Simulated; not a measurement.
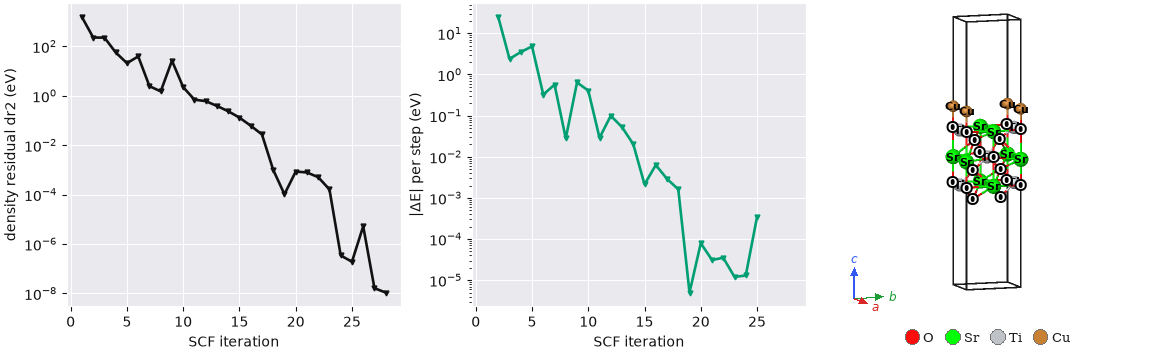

Beside the plot: the structure.

The plot shows the SCF iterations of a calculation: density residual dr2, step-to-step change of the Harris–Foulkes energy. Energy differences below 3 × 10⁻⁶ eV aren't drawn. dr2 is the charge part; the magnetisation has a residual of its own.

Sr$_{3}$Ti$_{3}$CuO$_{9}$ (slab, 16 atoms in the cell), run with an electronic-structure code.

```
crystal:
  lattice:
    - [3.8911201359, 0.0, 0.0]
    - [0.0, 5.5028748691, 0.0]
    - [0.0, 0.0, 25.8785935864]
  atoms:
    - { symbol: O, position: [0.5, 0.25, 0.3284567986] }
    - { symbol: O, position: [0.5, 0.75, 0.3284567986] }
    - { symbol: Sr, position: [0.0, 0.5, 0.3816172886] }
    - { symbol: Ti, position: [0.5, 0.0, 0.3816172886] }
    - { symbol: O, position: [0.0, 0.0, 0.3816172886] }
    - { symbol: O, position: [0.5, 0.75, 0.4347777787] }
    - { symbol: O, position: [0.5, 0.25, 0.4347777787] }
    - { symbol: Sr, position: [0.0, 0.0, 0.4776844788] }
    - { symbol: Ti, position: [0.5, 0.5, 0.4817380071] }
    - { symbol: O, position: [0.0, 0.5, 0.4898456806] }
    - { symbol: O, position: [0.5, 0.2699469423, 0.547877228] }
    - { symbol: O, position: [0.5, 0.7300530577, 0.547877228] }
    - { symbol: Sr, position: [0.0, 0.5, 0.5860694199] }
    - { symbol: Ti, position: [0.5, 0.0, 0.5871105536] }
    - { symbol: O, position: [0.0, 0.0, 0.5891641603] }
    - { symbol: Cu, position: [0.0, 0.0, 0.6661082607], spin: 1.0 }
basis:
  ecutwfc: 420
kpoints:
  mp_grid: { grid: [1, 1, 1] }
hamiltonian:
  xc: pbesol
scf:
  occupations: { method: gaussian, width: 0.05 }
  max_iter: 75
output:
  forces: true
  eigenvalues: true
magnetization:
  spin_polarized: true
efield:
  axis: 3
  dipole_correction: true
  ramp_width: 0.04
```

Launched with:
```bash
dft run input.yaml --threads 2 --pin off --max-ram 5120MiB --backend cpu --events-out ev --progress --plain --runs-dir out
```

### Did the calculation converge?

It converged, after 28 iterations. The residual falls unevenly and jumps up by a factor of two or more 3 times on the way down, most sharply at step 26 (by a factor of about 25). The program keeps the magnetisation out of the quasi-Newton mixer until iteration 8 and then restarts the mixer with it.

### What is the residual at the start and at the end?

It starts near 2 × 10³ and ends near 10⁻⁸ eV.

### Is anything amiss with this input?

The input holds a fault (one k-point for a small cell). The SCF closed all the same, which doesn't make the results meaningful for the real system.

The run behind this (16 atoms in its input) needed 4.2 s of wall time on 2 threads of AMD EPYC 9R45 (Zen 5), with a peak memory of 0.81 GiB. The host was shared, so the time is rough. The program was a development build.
